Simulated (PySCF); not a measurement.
**CH2FI (fluoroiodomethane) at revPBE/def2-SVP (core potential)**

Aim: the energy change on altering one bond length of CH2FI (fluoroiodomethane) at revPBE/def2-SVP (core potential), from 2 runs. Input form: a Python script.

The calculation is run with PySCF 2.14.0.

2 further runs of the same task are left out: 2 set aside as unsound or not needed.

## 1. The system as given

CH2FI has 5 atoms, charge 0, and is taken as a singlet. As SMILES, `FCI`. Geometry: relaxed at PBE0-D4/def2-TZVP.

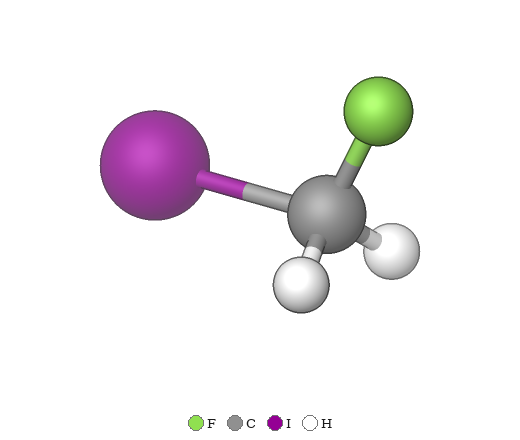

Viewed from a chosen angle; fluorine green, carbon grey, iodine purple, hydrogen white.

## 2. The energy at revPBE/def2-SVP (core potential)

File calc.py:

```python
# FCI
from pyscf import gto, dft

mol = gto.M(
    atom=[
    ('F', (1.196300, 0.710900, -0.175500)),
    ('C', (0.160600, -0.114100, 0.103400)),
    ('I', (-1.632300, 0.547900, -0.864200)),
    ('H', (0.368100, -1.112000, -0.277200)),
    ('H', (-0.042700, -0.106200, 1.172200)),
],
    verbose=4,
    max_memory=1860,
    basis='def2-svp',
    ecp={'I': 'def2-svp'},
)

calc0 = dft.RKS(mol, xc='revpbe')
calc0.conv_tol = 1e-10
calc0.grids.level = 5
calc0.kernel()
if not calc0.converged:
    calc0 = calc0.newton().run(calc0.mo_coeff, calc0.mo_occ)

e_tot = calc0.e_tot
print(f'total energy: {e_tot:.8f} hartree')
```

Run with:

```
$ OMP_NUM_THREADS=1 python calc.py
```

What it wrote:

```text
PySCF version 2.14.0

[INPUT] num. atoms = 5
[INPUT] num. electrons = 42
[INPUT] charge = 0
[INPUT] spin (= nelec alpha-beta = 2S) = 0
[INPUT] symmetry False subgroup None
[INPUT] Mole.unit = angstrom
[INPUT] Symbol           X                Y                Z      unit          X                Y                Z       unit  Magmom
[INPUT]  1 F      1.196300000000   0.710900000000  -0.175500000000 AA    2.260679362817   1.343406301953  -0.331646934861 Bohr   0.0
[INPUT]  2 C      0.160600000000  -0.114100000000   0.103400000000 AA    0.303490015605  -0.215617750813   0.195397681280 Bohr   0.0
[INPUT]  3 I     -1.632300000000   0.547900000000  -0.864200000000 AA   -3.084599953128   1.035380943649  -1.633101316849 Bohr   0.0
[INPUT]  4 H      0.368100000000  -1.112000000000  -0.277200000000 AA    0.695608186452  -2.101375450516  -0.523832081729 Bohr   0.0
[INPUT]  5 H     -0.042700000000  -0.106200000000   1.172200000000 AA   -0.080691305519  -0.200688914429   2.215136963215 Bohr   0.0

nuclear repulsion = 119.814502164009
number of shells = 28
number of NR pGTOs = 123
number of NR cGTOs = 64
basis = def2-svp
ecp = {'I': 'def2-svp'}

******** <class 'pyscf.dft.rks.RKS'> ********
method = RKS
initial guess = minao
damping factor = 0
level_shift factor = 0
DIIS = <class 'pyscf.scf.diis.CDIIS'>
diis_start_cycle = 1
diis_space = 8
diis_damp = 0
SCF conv_tol = 1e-10
SCF conv_tol_grad = None
SCF max_cycles = 50
direct_scf = True
direct_scf_tol = 1e-13
XC library pyscf.dft.libxc version 7.0.0
    S. Lehtola, C. Steigemann, M. J.T. Oliveira, and M. A.L. Marques.,  SoftwareX 7, 1–5 (2018)
XC functionals = revpbe
    Y. Zhang and W. Yang.,  Phys. Rev. Lett. 80, 890 (1998)
    J. P. Perdew, K. Burke, and M. Ernzerhof.,  Phys. Rev. Lett. 77, 3865 (1996)
    J. P. Perdew, K. Burke, and M. Ernzerhof.,  Phys. Rev. Lett. 78, 1396 (1997)
radial grids:
    Treutler-Ahlrichs [JCP 102, 346 (1995); DOI:10.1063/1.469408] (M4) radial grids

becke partition: Becke, JCP 88, 2547 (1988); DOI:10.1063/1.454033
pruning grids: <function nwchem_prune>
grids dens level: 5
symmetrized grids: False
atomic radii adjust function: <function treutler_atomic_radii_adjust>
small_rho_cutoff = 0
Set gradient conv threshold to 1e-05
Initial guess from minao.
tot grids = 180760
init E= -405.98771911631
  HOMO = -0.712181904131434  LUMO = -0.649773210314894  gap/eV = 1.69823
cycle= 1 E= -434.618222714637  delta_E= -28.6  |g|= 3.36  |ddm|=  8.8
  HOMO = -0.00711177622211839  LUMO = 0.00705670297791713  gap/eV = 0.38554
cycle= 2 E= -429.725817951179  delta_E= 4.89  |g|= 4.28  |ddm|= 16.9
  HOMO = -0.022967767502152  LUMO = 0.0644503554165183  gap/eV = 2.37877
cycle= 3 E= -435.807370601455  delta_E= -6.08  |g|= 1.68  |ddm|= 15.6
  HOMO = -0.279729432828374  LUMO = -0.123383927503742  gap/eV = 4.25438
cycle= 4 E= -436.605514517585  delta_E= -0.798  |g|= 0.659  |ddm|= 2.85
  HOMO = -0.208656669723425  LUMO = -0.0464739278940591  gap/eV = 4.41322
cycle= 5 E= -436.714614942519  delta_E= -0.109  |g|= 0.16  |ddm|= 0.844
  HOMO = -0.226514526499709  LUMO = -0.0625190015274519  gap/eV = 4.46255
cycle= 6 E= -436.721698282951  delta_E= -0.00708  |g|= 0.0327  |ddm|= 0.221
  HOMO = -0.228997882711681  LUMO = -0.0622893821460053  gap/eV = 4.53637
cycle= 7 E= -436.721972931342  delta_E= -0.000275  |g|= 0.0195  |ddm|= 0.0688
  HOMO = -0.228139893708337  LUMO = -0.0624537837300743  gap/eV = 4.50855
cycle= 8 E= -436.722064229361  delta_E= -9.13e-05  |g|= 0.00772  |ddm|= 0.0239
  HOMO = -0.227930497989103  LUMO = -0.0620834186968935  gap/eV = 4.51293
cycle= 9 E= -436.722075804915  delta_E= -1.16e-05  |g|= 0.000626  |ddm|= 0.00609
  HOMO = -0.227980298217868  LUMO = -0.0621346702865182  gap/eV = 4.51289
cycle= 10 E= -436.722075947016  delta_E= -1.42e-07  |g|= 0.000159  |ddm|= 0.00105
  HOMO = -0.227994193156501  LUMO = -0.062139066758732  gap/eV = 4.51315
cycle= 11 E= -436.722075956897  delta_E= -9.88e-09  |g|= 2.72e-05  |ddm|= 0.000307
  HOMO = -0.227992828937589  LUMO = -0.0621366729268615  gap/eV = 4.51318
cycle= 12 E= -436.722075957128  delta_E= -2.31e-10  |g|= 3.52e-06  |ddm|= 4e-05
  HOMO = -0.227992256465783  LUMO = -0.0621361794071689  gap/eV = 4.51317
cycle= 13 E= -436.722075957132  delta_E= -3.75e-12  |g|= 6.63e-07  |ddm|= 5.6e-06
  HOMO = -0.227992363337401  LUMO = -0.0621363803098021  gap/eV = 4.51317
Extra cycle  E= -436.722075957128  delta_E= 3.3e-12  |g|= 9.86e-07  |ddm|= 2.24e-06
converged SCF energy = -436.722075957128
total energy: -436.72207596 hartree
```

It took 11 s on 1 thread of Arm Neoverse V1, shared host; peak memory 0.33 GiB.

## 3. The distorted shape, same level

File input.py:

```python
from pyscf import gto, dft

mol = gto.M(
    atom='''
F      2.554328     1.577315    -0.410723
C      0.303490    -0.215618     0.195398
I     -3.084600     1.035381    -1.633101
H      0.695608    -2.101375    -0.523832
H     -0.080691    -0.200689     2.215137
''',
    basis='def2-svp',
    spin=0,
    max_memory=1860,
    ecp={'I': 'def2-svp'},
    unit='bohr',
    verbose=4,
    charge=0,
)

ks = dft.RKS(mol)
ks.xc = 'revpbe'
ks.conv_tol = 1e-10
ks.grids.level = 5
ks.kernel()
if not ks.converged:
    ks = ks.newton().run(ks.mo_coeff, ks.mo_occ)

e_final = ks.e_tot
print('E = %.10f Eh' % e_final)
```

Run with:

```
$ OMP_NUM_THREADS=1 python input.py
```

What it wrote:

```text
PySCF version 2.14.0

[INPUT] num. atoms = 5
[INPUT] num. electrons = 42
[INPUT] charge = 0
[INPUT] spin (= nelec alpha-beta = 2S) = 0
[INPUT] symmetry False subgroup None
[INPUT] Mole.unit = bohr
[INPUT] Symbol           X                Y                Z      unit          X                Y                Z       unit  Magmom
[INPUT]  1 F      1.351692166815   0.834679152442  -0.217345251601 AA    2.554328000000   1.577315000000  -0.410723000000 Bohr   0.0
[INPUT]  2 C      0.160599991742  -0.114100131864   0.103400168659 AA    0.303490000000  -0.215618000000   0.195398000000 Bohr   0.0
[INPUT]  3 I     -1.632300024804   0.547900029820  -0.864199832331 AA   -3.084600000000   1.035381000000  -1.633101000000 Bohr   0.0
[INPUT]  4 H      0.368099901334  -1.111999761597  -0.277199956751 AA    0.695608000000  -2.101375000000  -0.523832000000 Bohr   0.0
[INPUT]  5 H     -0.042699838326  -0.106200045282   1.172200019466 AA   -0.080691000000  -0.200689000000   2.215137000000 Bohr   0.0

nuclear repulsion = 114.664038029607
number of shells = 28
number of NR pGTOs = 123
number of NR cGTOs = 64
basis = def2-svp
ecp = {'I': 'def2-svp'}

******** <class 'pyscf.dft.rks.RKS'> ********
method = RKS
initial guess = minao
damping factor = 0
level_shift factor = 0
DIIS = <class 'pyscf.scf.diis.CDIIS'>
diis_start_cycle = 1
diis_space = 8
diis_damp = 0
SCF conv_tol = 1e-10
SCF conv_tol_grad = None
SCF max_cycles = 50
direct_scf = True
direct_scf_tol = 1e-13
XC library pyscf.dft.libxc version 7.0.0
    S. Lehtola, C. Steigemann, M. J.T. Oliveira, and M. A.L. Marques.,  SoftwareX 7, 1–5 (2018)
XC functionals = revpbe
    Y. Zhang and W. Yang.,  Phys. Rev. Lett. 80, 890 (1998)
    J. P. Perdew, K. Burke, and M. Ernzerhof.,  Phys. Rev. Lett. 77, 3865 (1996)
    J. P. Perdew, K. Burke, and M. Ernzerhof.,  Phys. Rev. Lett. 78, 1396 (1997)
radial grids:
    Treutler-Ahlrichs [JCP 102, 346 (1995); DOI:10.1063/1.469408] (M4) radial grids

becke partition: Becke, JCP 88, 2547 (1988); DOI:10.1063/1.454033
pruning grids: <function nwchem_prune>
grids dens level: 5
symmetrized grids: False
atomic radii adjust function: <function treutler_atomic_radii_adjust>
small_rho_cutoff = 0
Set gradient conv threshold to 1e-05
[... 1 set-up line as earlier in the session ...]
tot grids = 180760
init E= -405.807372394735
  HOMO = -0.704249840864865  LUMO = -0.660790262151277  gap/eV = 1.18260
cycle= 1 E= -434.522922952217  delta_E= -28.7  |g|= 3.39  |ddm|= 8.79
  HOMO = -0.000711604526742858  LUMO = 0.00792210434000199  gap/eV = 0.23494
cycle= 2 E= -429.642801275799  delta_E= 4.88  |g|=  4.3  |ddm|= 16.5
  HOMO = -0.0252228860040375  LUMO = 0.0539429354458782  gap/eV = 2.15421
cycle= 3 E= -435.776447721183  delta_E= -6.13  |g|= 1.65  |ddm|= 15.2
  HOMO = -0.288222877485813  LUMO = -0.142604778100438  gap/eV = 3.96247
cycle= 4 E= -436.564664902951  delta_E= -0.788  |g|= 0.704  |ddm|= 2.75
  HOMO = -0.223160678680444  LUMO = -0.0547164201642723  gap/eV = 4.58360
cycle= 5 E= -436.680210600511  delta_E= -0.116  |g|= 0.341  |ddm|= 0.933
  HOMO = -0.228173838424615  LUMO = -0.0744118049318203  gap/eV = 4.18408
cycle= 6 E= -436.69596412181  delta_E= -0.0158  |g|= 0.228  |ddm|= 0.382
  HOMO = -0.235613736463861  LUMO = -0.0758374713781436  gap/eV = 4.34773
cycle= 7 E= -436.706299358977  delta_E= -0.0103  |g|= 0.024  |ddm|= 0.171
  HOMO = -0.236804940841897  LUMO = -0.075794383209761  gap/eV = 4.38132
cycle= 8 E= -436.706474571443  delta_E= -0.000175  |g|= 0.00693  |ddm|= 0.0415
  HOMO = -0.236074024633894  LUMO = -0.0752574994600081  gap/eV = 4.37604
cycle= 9 E= -436.70649198183  delta_E= -1.74e-05  |g|= 0.000812  |ddm|= 0.012
  HOMO = -0.236126184473361  LUMO = -0.0752993960670878  gap/eV = 4.37632
cycle= 10 E= -436.706492215054  delta_E= -2.33e-07  |g|= 0.000175  |ddm|= 0.00121
  HOMO = -0.236142059674937  LUMO = -0.0753050787877605  gap/eV = 4.37660
cycle= 11 E= -436.70649222721  delta_E= -1.22e-08  |g|= 2.84e-05  |ddm|= 0.000321
  HOMO = -0.236142085353038  LUMO = -0.0753030876559748  gap/eV = 4.37665
cycle= 12 E= -436.706492227459  delta_E= -2.49e-10  |g|= 6.89e-06  |ddm|= 4.29e-05
  HOMO = -0.236141262893996  LUMO = -0.0753027607576975  gap/eV = 4.37664
cycle= 13 E= -436.706492227474  delta_E= -1.52e-11  |g|= 6.3e-07  |ddm|= 9.68e-06
  HOMO = -0.236141382893396  LUMO = -0.0753029428127014  gap/eV = 4.37664
Extra cycle  E= -436.706492227472  delta_E= 2.73e-12  |g|= 8.87e-07  |ddm|= 1.95e-06
converged SCF energy = -436.706492227472
E = -436.7064922275 Eh
```

Wall time 10 s (1 thread of Arm Neoverse V1, shared host); peak memory 0.33 GiB.

## 4. Summary of results

Level: revPBE/def2-SVP (core potential).

| quantity | value |
| --- | --- |
| first shape: total energy | -436.72208 Eh |
| first shape: dipole moment | 1.54 D |
| first shape: HOMO energy | -6.20 eV |
| first shape: LUMO energy | -1.69 eV |
| first shape: HOMO–LUMO gap | 4.51 eV |
| distorted shape: total energy | -436.70649 Eh |
| distorted shape: dipole moment | 1.94 D |
| distorted shape: HOMO energy | -6.43 eV |
| distorted shape: LUMO energy | -2.05 eV |
| distorted shape: HOMO–LUMO gap | 4.38 eV |
| energy change with the F1–C2 bond stretched from 1.353 to 1.556 Å | 0.424 eV |

In words: With the F1–C2 bond stretched from 1.353 to 1.556 Å the energy rises by 0.42 eV (9.8 kcal/mol). The first shape isn't relaxed at this level, so the change isn't measured from a minimum. Mulliken charges (first shape) run from -0.19 on F1 to +0.10 on C2.
